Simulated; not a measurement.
# Which phonons of LaRhSi₃ the electrons damp

LaRhSi₃ in the tetragonal space group I4mm, with a = 4.239 Å and c = 9.793 Å. Computed with PBEsol: phonons by linear response on 4 × 4 × 4 wavevectors and couplings interpolated to a 20 × 20 × 20 mesh, at the computed lattice constants. The area of each dot shows the half width of that phonon.

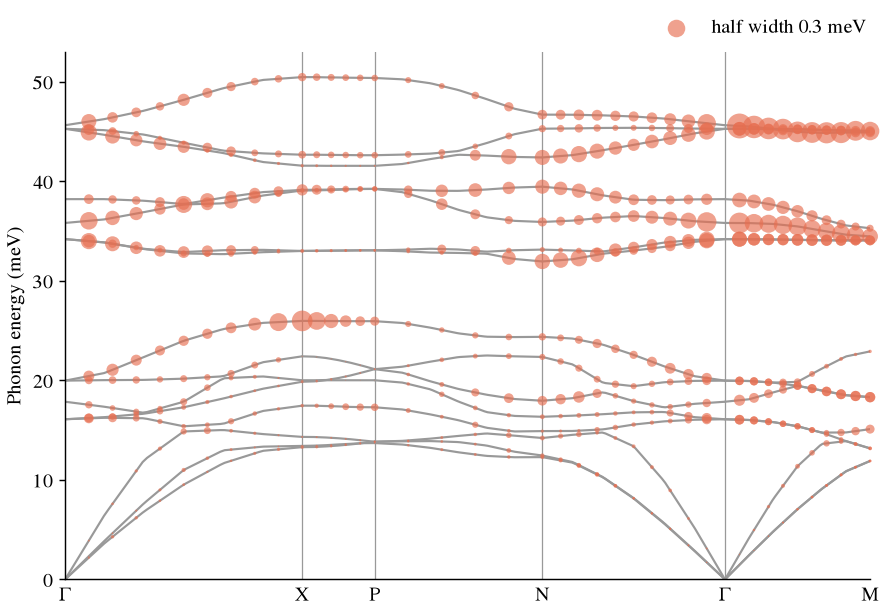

Phonons decay into electron–hole pairs, which gives them a width. The largest half width on these lines is 0.60 meV, for a phonon of 45.6 meV between Γ and M, about 10 % of the way from Γ. Dots stand at the 39 wavevectors for which widths are at hand; bare stretches of the lines say nothing on damping. Summed over the whole zone the coupling constant is λ = 0.46. Halving the mesh of the coupling within this run changes λ by 4 %, so it is settled no better than that.

Cost of the run (DFPT phonons and electron-phonon coupling, PBEsol, LaSi3Rh, 5 atoms, k-mesh 12×12×12, cutoff 420 eV, q-mesh 4×4×4, dense mesh 20×20×20): 5.4 min of wall time on 1 × NVIDIA GB200 (shared by up to 2 runs) with 16 threads of Arm Neoverse V2, shared host.
